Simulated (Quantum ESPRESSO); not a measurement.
## Strain and the band edges of BAs

Wanted: volume and shear deformation potentials of BAs, with elastic constants from the same runs. The cell was relaxed beforehand at this level; its volume lies 4.3 % under that of the starting entry.

Program: Quantum ESPRESSO 7.5. Level of theory: DFT LDA, scalar-relativistic, plane waves, GBRV ultrasoft pseudopotentials. Results are calculated unless marked as measured.

**1. The structure**

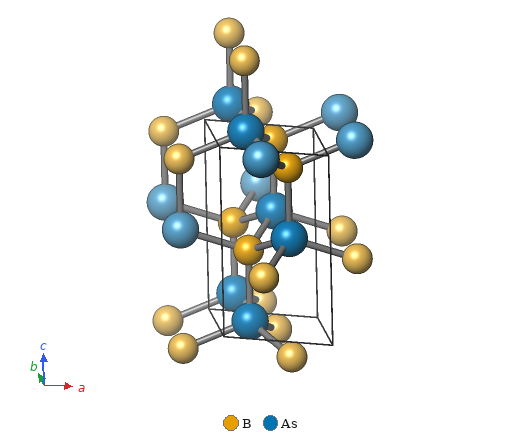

The cell as given, slightly off an axis (boron orange, arsenic blue). 1×2×1 cells are drawn. Some periodic images of atoms are drawn too.

**2. Ground state**

The self-consistent density of the unstrained cell, on which its band runs build.

scf.in reads:

```
&CONTROL
  calculation = 'scf'
  prefix      = 'x'
  outdir      = './tmp'
  pseudo_dir  = './pseudo'
  tprnfor     = .true.
  tstress     = .true.
/
&SYSTEM
  ibrav       = 0
  nat         = 4
  ntyp        = 2
  ecutwfc     = 40.0
  ecutrho     = 240.0
  occupations = 'fixed'
  nbnd        = 10
/
&ELECTRONS
  conv_thr         = 1.0d-12
  mixing_beta      = 0.7
  electron_maxstep = 100
/
ATOMIC_SPECIES
 B      10.8100  B.upf
 As     74.9216  As.upf
CELL_PARAMETERS angstrom
     3.340624237    0.000000000    0.000000000
    -1.670312119    2.893065454    0.000000000
     0.000000000    0.000000000    5.531452356
ATOMIC_POSITIONS crystal
 B      0.333333333   0.666666667   0.374548371
 B      0.666666667   0.333333333   0.874548371
 As     0.333333333   0.666666667   0.000450629
 As     0.666666667   0.333333333   0.500450629
K_POINTS automatic
 9 9 4 0 0 0
```

Launch:

```sh
> OMP_NUM_THREADS=1 mpirun -n 4 pw.x -nk 4 -in scf.in > scf.out
```

What it wrote:

```text
Program PWSCF v.7.5

     This program is part of the open-source Quantum ESPRESSO suite
     for quantum simulation of materials; please cite
         "P. Giannozzi et al., J. Phys.:Condens. Matter 21 395502 (2009);
         "P. Giannozzi et al., J. Phys.:Condens. Matter 29 465901 (2017);
         "P. Giannozzi et al., J. Chem. Phys. 152 154105 (2020);
     in publications or presentations arising from this work. More details at

     Message from routine setup:
[...]
Total force =     0.000001     Total SCF correction =     0.000000

     Computing stress (Cartesian axis) and pressure

          total   stress  (Ry/bohr**3)                   (kbar)     P=       -0.14
  -0.00000099  -0.00000000   0.00000000           -0.15       -0.00        0.00
  -0.00000000  -0.00000099   0.00000000           -0.00       -0.15        0.00
   0.00000000   0.00000000  -0.00000084            0.00        0.00       -0.12

     Writing all to output data dir ./tmp/x.save/ :
     XML data file, charge density, pseudopotentials, collected wavefunctions

   JOB DONE.
[key lines of the parts left out:]
!    total energy              =     -92.38224131 Ry
convergence has been achieved in  18 iterations
```

Wall time 5.1 s (4 MPI ranks of Arm Neoverse V2, shared host); peak memory 0.08 GiB; 20 s of CPU time.

Numbers from this step:

```yaml
free_energy: -1256.9244 eV
energy_per_atom: -314.2311 eV
volume_per_atom: 13.36 Å³
pressure: -0.01400 GPa
gap_on_the_ground_state_mesh: 1.083 eV
```

At this level the gap is 1.08 eV on the k-mesh of the self-consistent run, which can miss the band edges.

**3. Effective masses**

The curvature is taken from levels at small steps around each extremum, in 13 directions and at two step lengths.

bands.in reads:

```
&CONTROL
  verbosity = 'high'
  calculation = 'bands'
  prefix      = 'x'
  outdir      = './tmp'
  pseudo_dir  = './pseudo'
/
&SYSTEM
  nbnd = 18
  ibrav       = 0
  nat         = 4
  ntyp        = 2
  ecutwfc     = 40.0
  ecutrho     = 240.0
  occupations = 'fixed'
/
&ELECTRONS
  diago_full_acc = .true.
  diago_thr_init = 1.0d-9
  conv_thr         = 1.0d-12
  mixing_beta      = 0.7
  electron_maxstep = 100
/
ATOMIC_SPECIES
 B      10.8100  B.upf
 As     74.9216  As.upf
CELL_PARAMETERS angstrom
     3.340624237    0.000000000    0.000000000
    -1.670312119    2.893065454    0.000000000
     0.000000000    0.000000000    5.531452356
ATOMIC_POSITIONS crystal
 B      0.333333333   0.666666667   0.374548371
 B      0.666666667   0.333333333   0.874548371
 As     0.333333333   0.666666667   0.000450629
 As     0.666666667   0.333333333   0.500450629
K_POINTS crystal
 159
   0.000000000 -0.500000000  0.000000000 1
   0.021267074 -0.510633537  0.000000000 1
   0.000000000 -0.481582173  0.000000000 1
   0.000000000 -0.500000000  0.035214319 1
   0.015038093 -0.494495676  0.000000000 1
   0.015038093 -0.520542416  0.000000000 1
   0.015038093 -0.507519046  0.024900284 1
   0.015038093 -0.507519046 -0.024900284 1
      [... 151 more points cut here ...]
```

Launch:

```sh
> OMP_NUM_THREADS=1 mpirun -n 4 pw.x -nk 4 -in bands.in > bands.out
```

What it wrote:

```text
[banner, memory and clock lines left out]
Program PWSCF v.7.5

     Atomic positions and unit cell read from directory:
     ./tmp/x.save/

     Message from routine setup:
     using ibrav=0 with symmetry is DISCOURAGED, use correct ibrav instead

     G-vector sticks info

     bravais-lattice index     =            0
     lattice parameter (alat)  =       6.3129  a.u.
     unit-cell volume          =     360.7627 (a.u.)^3
     number of atoms/cell      =            4
     number of atomic types    =            2
     number of electrons       =        16.00
[...]
-4.1509  -2.8469   0.2289   1.5557   2.5747   4.5088   4.7591   6.7471
[...]
20.1278  21.3457

          k = 0.0000-0.5561 0.0000 (  1553 PWs)   bands (ev):

[...]
20.1193  21.3699

          k = 0.0000-0.5774 0.0213 (  1562 PWs)   bands (ev):

[...]
20.1131  21.3891

     [... levels at further points cut ...]
          k = 0.0092-0.0092-0.0092 (  1525 PWs)   bands (ev):

    -6.9524  -4.1115  -0.2738   6.7342   6.7461   8.4651   8.8585   8.8682
    11.1631  11.5978  11.6064  11.9840  14.1978  14.6404  14.6479  17.6163
    18.7904  18.8157

     XML data file, pseudopotentials, collected wavefunctions
```

It took 17 s on 4 MPI ranks; peak memory 0.08 GiB; 67 s of CPU time.

This step gave:

- gap: 1.043 eV
- least direct gap at the extrema: 2.275 eV

Principal masses from central differences at 0.008 and 0.03 1/Å; none where several bands meet, where no mass tensor could be fitted or where the gap at the point is too small for a parabola; 0.04 and 0.08 1/Å away from Γ, extrapolated to zero step, since the plane-wave count jumps with k. Band extrema:

| band | point | k1 | k2 | k3 | valleys in the zone | degeneracy | E - E_VBM (eV) | direct gap there (eV) | m1 (m_e) | m2 (m_e) | m3 (m_e) | DOS mass of one valley (m_e) | conductivity mass (m_e) | non-parabolicity (1/eV) |
| --- | --- | --- | --- | --- | --- | --- | --- | --- | --- | --- | --- | --- | --- | --- |
| conduction | M | 0 | -0.5 | 0 | 3 | 1 | 1.043 | 3.137 | 0.122 | 1.21 | 1.38 | 0.589 | 0.309 | - |
| conduction | K | 0.3333 | 0.3333 | 0 | 2 | 1 | 1.173 | 5.855 | 0.243 | 0.419 | 0.419 | 0.35 | 0.338 | - |
| valence | Γ | 0 | 0 | 0 | 1 | 2 | 0 | 2.275 | - | - | - | - | - | - |

The refined gap is 1.043 eV, 39 meV under the value on the ground-state mesh, which misses an extremum.

**4. Ground state of the strained cell: uniform, +1 %**

Uniform scaling of the cell gives the volume potentials and the stiffness against it.

The cell differs from the one that the last finished run ended in (a 3.341 → 3.374 Å, b 3.341 → 3.374 Å, c 5.531 → 5.587 Å).

relax.in reads:

```
&CONTROL
  calculation   = 'relax'
  prefix        = 'x'
  outdir        = './tmp'
  pseudo_dir    = './pseudo'
  tprnfor       = .true.
  tstress       = .true.
  forc_conv_thr = 1.5d-04
  etot_conv_thr = 1.0d-06
  nstep         = 40
/
&SYSTEM
  ibrav       = 0
  nat         = 4
  ntyp        = 2
  ecutwfc     = 40.0
  ecutrho     = 240.0
  occupations = 'fixed'
  nbnd        = 10
/
&ELECTRONS
  conv_thr         = 1.0d-10
  mixing_beta      = 0.7
  electron_maxstep = 100
/
&IONS
/
ATOMIC_SPECIES
 B      10.8100  B.upf
 As     74.9216  As.upf
CELL_PARAMETERS angstrom
     3.374030480    0.000000000    0.000000000
    -1.687015240    2.921996108    0.000000000
     0.000000000    0.000000000    5.586766880
ATOMIC_POSITIONS crystal
 B      0.333333333   0.666666667   0.374548371
 B      0.666666667   0.333333333   0.874548371
 As     0.333333333   0.666666667   0.000450629
 As     0.666666667   0.333333333   0.500450629
K_POINTS automatic
 6 6 4 0 0 0
```

Launch:

```sh
> OMP_NUM_THREADS=1 mpirun -n 4 pw.x -nk 4 -in relax.in > relax.out
```

What it wrote:

```text
[banner, memory and clock lines left out]
Program PWSCF v.7.5

     Message from routine setup:
     using ibrav=0 with symmetry is DISCOURAGED, use correct ibrav instead

     G-vector sticks info

     bravais-lattice index     =            0
     lattice parameter (alat)  =       6.3760  a.u.
     unit-cell volume          =     371.6942 (a.u.)^3
     number of atoms/cell      =            4
     number of atomic types    =            2
     number of electrons       =        16.00
[...]
bfgs converged in   3 scf cycles and   2 bfgs steps
     (criteria: energy <  1.0E-06 Ry, force <  1.5E-04 Ry/Bohr)

     End of BFGS Geometry Optimization

     Final energy             =     -92.3791376653 Ry

     File ./tmp/x.bfgs deleted, as requested
Begin final coordinates

ATOMIC_POSITIONS (crystal)
[...]
As               0.3333333330        0.6666666670        0.0003166684
As               0.6666666670        0.3333333330        0.5003166684
End final coordinates

     XML data file, charge density, pseudopotentials, collected wavefunctions
[key lines of the parts left out:]
!    total energy              =     -92.37913767 Ry
convergence has been achieved in   5 iterations
```

Elapsed: 6.5 s, on 4 MPI ranks; peak memory 0.23 GiB; 25 s of CPU time.

Hardly anything moved in the relaxation; the energy changed by under 0.2 meV an atom.

A gap read on the k-mesh alone can miss the band edges.

**5. Strained cell: uniform, +1 %**

The levels at the band extrema in this cell.

bands.in reads:

```
&CONTROL
  verbosity = 'high'
  calculation   = 'bands'
  prefix        = 'x'
  outdir        = './tmp'
  pseudo_dir    = './pseudo'
/
&SYSTEM
  nbnd = 16
  ibrav       = 0
  nat         = 4
  ntyp        = 2
  ecutwfc     = 40.0
  ecutrho     = 240.0
  occupations = 'fixed'
/
&ELECTRONS
  diago_full_acc = .true.
  diago_thr_init = 1.0d-9
  conv_thr         = 1.0d-10
  mixing_beta      = 0.7
  electron_maxstep = 100
/
ATOMIC_SPECIES
 B      10.8100  B.upf
 As     74.9216  As.upf
CELL_PARAMETERS angstrom
     3.374030480    0.000000000    0.000000000
    -1.687015240    2.921996108    0.000000000
     0.000000000    0.000000000    5.586766880
ATOMIC_POSITIONS crystal
 B      0.333333333   0.666666667   0.374682332
 B      0.666666667   0.333333333   0.874682332
 As     0.333333333   0.666666667   0.000316668
 As     0.666666667   0.333333333   0.500316668
K_POINTS crystal
 5
   0.500000000  0.500000000  0.000000000 1
   0.000000000  0.500000000  0.000000000 1
   0.500000000  0.000000000  0.000000000 1
   0.333333333  0.333333333  0.000000000 1
   0.000000000  0.000000000  0.000000000 1
```

Launch:

```sh
> OMP_NUM_THREADS=1 mpirun -n 4 pw.x -nk 4 -in bands.in > bands.out
```

What it wrote:

```text
[banner, memory and clock lines left out]
Program PWSCF v.7.5

     Atomic positions and unit cell read from directory:
     ./tmp/x.save/

     Message from routine setup:
     using ibrav=0 with symmetry is DISCOURAGED, use correct ibrav instead

     G-vector sticks info

     bravais-lattice index     =            0
     lattice parameter (alat)  =       6.3760  a.u.
     unit-cell volume          =     371.6942 (a.u.)^3
     number of atoms/cell      =            4
     number of atomic types    =            2
     number of electrons       =        16.00
[...]
k = 0.0000 0.5774 0.0000 (  1586 PWs)   bands (ev):

    -4.3827  -3.1135  -0.0295   1.2790   2.3484   4.2625   4.5010   6.4248
[...]
k = 0.5000 0.2887 0.0000 (  1586 PWs)   bands (ev):

[...]
k = 0.3333 0.5774 0.0000 (  1590 PWs)   bands (ev):

[...]
[... levels at further points cut ...]
          k = 0.0000 0.0000 0.0000 (  1605 PWs)   bands (ev):

    -7.0842  -4.3465  -0.4546   6.4018   6.4018   8.0967   8.4576   8.4576
    10.5829  11.1770  11.1770  11.5013  13.3697  14.1368  14.1368  17.1025

     XML data file, pseudopotentials, collected wavefunctions
```

The job ended after 1.6 s (4 MPI ranks; peak memory 0.23 GiB; 5.7 s of CPU time).

From the highest filled level of the list; bands 1 to 8 are filled. Levels at the listed points:

| k1 | k2 | k3 | band 6 (eV) | band 7 (eV) | band 8 (eV) | band 9 (eV) | band 10 (eV) | band 11 (eV) |
| --- | --- | --- | --- | --- | --- | --- | --- | --- |
| 0.5 | 0.5 | 0 | -4.195 | -3.957 | -2.033 | 1.073 | 3.628 | 4.138 |
| 0 | 0.5 | 0 | -4.195 | -3.957 | -2.033 | 1.073 | 3.628 | 4.138 |
| 0.5 | 0 | 0 | -4.195 | -3.957 | -2.033 | 1.073 | 3.628 | 4.138 |
| 0.3333 | 0.3333 | 0 | -4.755 | -4.755 | -4.527 | 1.295 | 6.054 | 6.054 |
| 0 | 0 | 0 | -0.3609 | 0 | 0 | 2.125 | 2.719 | 2.719 |

**6. Ground state of the strained cell: uniform, -1 %**

The opposite sign, so that central differences cancel the even orders.

The cell differs from the one that the last finished run ended in (a 3.374 → 3.307 Å, b 3.374 → 3.307 Å, c 5.587 → 5.476 Å).

relax.in, as its differences from that of step 4:

```diff
@@ -31,5 +31,5 @@
 CELL_PARAMETERS angstrom
-     3.374030480    0.000000000    0.000000000
-    -1.687015240    2.921996108    0.000000000
-     0.000000000    0.000000000    5.586766880
+     3.307217995    0.000000000    0.000000000
+    -1.653608998    2.864134799    0.000000000
+     0.000000000    0.000000000    5.476137832
 ATOMIC_POSITIONS crystal
```

Launch:

```sh
> OMP_NUM_THREADS=1 mpirun -n 4 pw.x -nk 4 -in relax.in > relax.out
```

What it wrote:

```text
[banner, memory and clock lines left out]
Program PWSCF v.7.5

     Message from routine setup:
     using ibrav=0 with symmetry is DISCOURAGED, use correct ibrav instead

     G-vector sticks info

     bravais-lattice index     =            0
     lattice parameter (alat)  =       6.2497  a.u.
     unit-cell volume          =     350.0477 (a.u.)^3
     number of atoms/cell      =            4
     number of atomic types    =            2
     number of electrons       =        16.00
[...]
bfgs converged in   2 scf cycles and   1 bfgs steps
     (criteria: energy <  1.0E-06 Ry, force <  1.5E-04 Ry/Bohr)

     End of BFGS Geometry Optimization

     Final energy             =     -92.3788631014 Ry

     File ./tmp/x.bfgs deleted, as requested
Begin final coordinates

ATOMIC_POSITIONS (crystal)
[...]
As               0.3333333330        0.6666666670        0.0004808800
As               0.6666666670        0.3333333330        0.5004808800
End final coordinates

     XML data file, charge density, pseudopotentials, collected wavefunctions
[key lines of the parts left out:]
!    total energy              =     -92.37886310 Ry
convergence has been achieved in   3 iterations
```

Run time: 4 s. Hardware: 4 MPI ranks; peak memory 0.23 GiB.

Hardly anything moved in the relaxation; the energy changed by under 0.2 meV an atom.

**7. Strained cell: uniform, -1 %**

bands.in, as its differences from that of step 5:

```diff
@@ -27,10 +27,10 @@
 CELL_PARAMETERS angstrom
-     3.374030480    0.000000000    0.000000000
-    -1.687015240    2.921996108    0.000000000
-     0.000000000    0.000000000    5.586766880
+     3.307217995    0.000000000    0.000000000
+    -1.653608998    2.864134799    0.000000000
+     0.000000000    0.000000000    5.476137832
 ATOMIC_POSITIONS crystal
- B      0.333333333   0.666666667   0.374682332
- B      0.666666667   0.333333333   0.874682332
- As     0.333333333   0.666666667   0.000316668
- As     0.666666667   0.333333333   0.500316668
+ B      0.333333333   0.666666667   0.374518120
+ B      0.666666667   0.333333333   0.874518120
+ As     0.333333333   0.666666667   0.000480880
+ As     0.666666667   0.333333333   0.500480880
 K_POINTS crystal
```

Launch:

```sh
> OMP_NUM_THREADS=1 mpirun -n 4 pw.x -nk 4 -in bands.in > bands.out
```

What it wrote:

```text
[banner, memory and clock lines left out]
Program PWSCF v.7.5

     Atomic positions and unit cell read from directory:
     ./tmp/x.save/

     Message from routine setup:
     using ibrav=0 with symmetry is DISCOURAGED, use correct ibrav instead

     G-vector sticks info

     bravais-lattice index     =            0
     lattice parameter (alat)  =       6.2497  a.u.
     unit-cell volume          =     350.0477 (a.u.)^3
     number of atoms/cell      =            4
     number of atomic types    =            2
     number of electrons       =        16.00
[...]
k = 0.0000 0.5774 0.0000 (  1500 PWs)   bands (ev):

    -3.9148  -2.5717   0.4919   1.8383   2.8151   4.8383   5.0395   7.1513
[...]
k = 0.5000 0.2887 0.0000 (  1500 PWs)   bands (ev):

[...]
k = 0.3333 0.5774 0.0000 (  1458 PWs)   bands (ev):

[...]
[... levels at further points cut ...]
          k = 0.0000 0.0000 0.0000 (  1521 PWs)   bands (ev):

    -6.8173  -3.8612  -0.0915   7.1171   7.1171   8.8929   9.3098   9.3098
    11.7380  12.0414  12.0414  12.4589  15.0443  15.1676  15.1676  18.1288

     XML data file, pseudopotentials, collected wavefunctions
```

Run time: 1.6 s. Hardware: 4 MPI ranks; peak memory 0.23 GiB; 5.8 s of CPU time.

From the highest filled level of the list; bands 1 to 8 are filled. Levels at the listed points:

| k1 | k2 | k3 | band 6 (eV) | band 7 (eV) | band 8 (eV) | band 9 (eV) | band 10 (eV) | band 11 (eV) |
| --- | --- | --- | --- | --- | --- | --- | --- | --- |
| 0.5 | 0.5 | 0 | -4.472 | -4.27 | -2.159 | 1.007 | 3.754 | 4.223 |
| 0 | 0.5 | 0 | -4.472 | -4.27 | -2.159 | 1.007 | 3.754 | 4.223 |
| 0.5 | 0 | 0 | -4.472 | -4.27 | -2.159 | 1.007 | 3.754 | 4.223 |
| 0.3333 | 0.3333 | 0 | -5.089 | -5.089 | -4.844 | 1.051 | 6.412 | 6.412 |
| 0 | 0 | 0 | -0.417 | 0 | 0 | 2.428 | 2.732 | 2.732 |

**8. Ground state of the strained cell: along x, +1 %**

A stretch along x gives the potentials and stresses for that axis.

The cell differs from the one that the last finished run ended in (a 3.307 → 3.374 Å, b 3.307 → 3.349 Å, c 5.476 → 5.531 Å, γ 120.0 → 120.2°).

relax.in, as its differences from that of step 6:

```diff
@@ -31,5 +31,5 @@
 CELL_PARAMETERS angstrom
-     3.307217995    0.000000000    0.000000000
-    -1.653608998    2.864134799    0.000000000
-     0.000000000    0.000000000    5.476137832
+     3.374030480    0.000000000    0.000000000
+    -1.687015240    2.893065454    0.000000000
+     0.000000000    0.000000000    5.531452356
 ATOMIC_POSITIONS crystal
```

Launch:

```sh
> OMP_NUM_THREADS=1 mpirun -n 4 pw.x -nk 4 -in relax.in > relax.out
```

What it wrote:

```text
[banner, memory and clock lines left out]
Program PWSCF v.7.5

     Message from routine setup:
     using ibrav=0 with symmetry is DISCOURAGED, use correct ibrav instead

     G-vector sticks info

     bravais-lattice index     =            0
     lattice parameter (alat)  =       6.3760  a.u.
     unit-cell volume          =     364.3704 (a.u.)^3
     number of atoms/cell      =            4
     number of atomic types    =            2
     number of electrons       =        16.00
[...]
bfgs converged in   4 scf cycles and   3 bfgs steps
     (criteria: energy <  1.0E-06 Ry, force <  1.5E-04 Ry/Bohr)

     End of BFGS Geometry Optimization

     Final energy             =     -92.3802720865 Ry

     File ./tmp/x.bfgs deleted, as requested
Begin final coordinates

ATOMIC_POSITIONS (crystal)
[...]
As               0.3329489166        0.6658978341        0.0001611362
As               0.6670510834        0.3341021659        0.5001611362
End final coordinates

     XML data file, charge density, pseudopotentials, collected wavefunctions
[key lines of the parts left out:]
!    total energy              =     -92.38027209 Ry
convergence has been achieved in   3 iterations
```

The job ended after 9.8 s (4 MPI ranks; peak memory 0.23 GiB; 39 s of CPU time).

No atom moved by 0.005 Å in the relaxation.

[end of part 1 of 2]

[Launcher and loader lines and one remark on files are left out of these logs.]

[Logs are printed without paths, hosts, clocks, repeated set-up lines and the standing remarks that a program may print on its own settings, such as how far it seeks lower states.]

[Hosts, paths, dates, database ids (printed as entryN), source tags and the programs' standing remarks are cut or masked in the printed files.]
